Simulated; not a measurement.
# GaP: what the fields show

Input

```
crystal:
  lattice:
    - [4.0547565961, 0.0, 0.0]
    - [-2.0273782981, 3.5115222184, 0.0]
    - [0.0, 0.0, 6.6796981802]
  atoms:
    - { symbol: Ga, position: [0.6666666667, 0.3333333333, 0.4552226901] }
    - { symbol: Ga, position: [0.3333333333, 0.6666666667, 0.9552226901] }
    - { symbol: P, position: [0.6666666667, 0.3333333333, 0.8740497316] }
    - { symbol: P, position: [0.3333333333, 0.6666666667, 0.3740497316] }
basis:
  ecutwfc: 420
kpoints:
  mp_grid: { grid: [9, 9, 4] }
hamiltonian:
  xc: pbe
  pseudopotentials: { kind: paw, paw: { folder: soft_1 } }
scf:
  occupations: { method: gaussian, width: 0.05 }
output:
  forces: true
  stress: true
  eigenvalues: true
  write_density: true
  write_potential: true
  elf: true
  volumetric_format: npy
```

Launched as:

```sh
dft run input.yaml --threads 1 --pin off --max-ram 2048MiB --backend cpu --events-out ev --progress --plain --runs-dir out
```

Below, planes, directions and counts refer to the conventional cell (a = 4.05 Å, b = 4.05 Å, c = 6.68 Å, α = 90.00°, β = 90.00°, γ = 120.00°).

Space group P6₃mc; a structure from a database of computed crystals, not necessarily the ambient phase; changed on purpose from its base cell (shift of Ga1 along [0 0 1], its symmetry partners moved alike: -0.286 A in the relaxed cell; volume per atom at fixed shape 23.7770); not relaxed (largest force 1.1 eV/Å); computed pressure about −6 GPa in this cell; PAW files of the earlier set (soft_1).

Theory: DFT PBE, scalar-relativistic, plane waves, PAW.

Core electrons are frozen (PAW), and the valence fields are smoothed inside the atomic spheres.

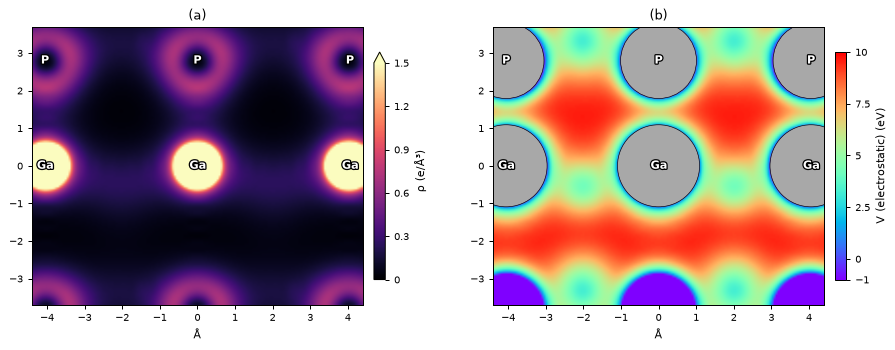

Figure 1. (a) valence charge density (pseudo); (b) electrostatic potential (local pseudopotential plus Hartree) felt by an electron on the (010) plane of the conventional cell. Grey discs cover the atomic cores in the potential map.

### What does the map show?

- Atoms in the plane: Ga and P.
- Between the atoms the lowest density in this plane is 0.02 e/Å³.
- Outside the cores the potential energy rises away from the atoms and is highest about 2.2 Å from the nearest atoms; its zero is arbitrary.

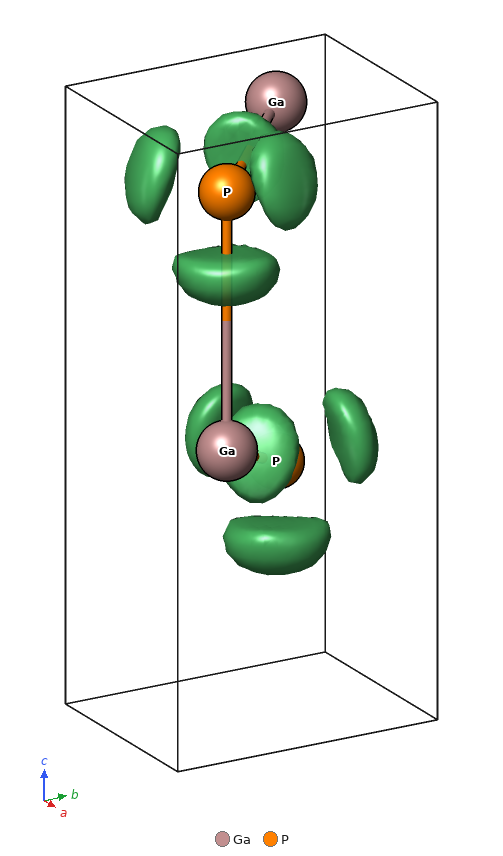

Figure 2. Isosurface of the ELF at 0.85 (green), seen slightly off an axis. Core shells and regions of very low density are left out. Sticks mark near contacts.

### Describe the localisation domains.

The surface consists of eight lobes of the valence shell of P pointing towards Ga (polar bonds), counted in one cell of 4 atoms. Any copies at cell faces, edges or corners count once. Along the contacts the grid gives the following. Ga–P (2.40 Å): the ELF peaks at about 0.90 in the valence shell of P, 0.9 Å from its nucleus, and is about 0.75 at the midpoint.

### Metal or insulator at this level of theory?

It is metallic or semimetallic at this level of theory: no gap opens.

Timing: the PBE single point behind this (4 atoms in its input) took 18 s on one thread of Arm Neoverse N1, with a peak memory of 0.33 GiB. The host was shared, and the program was a development build.
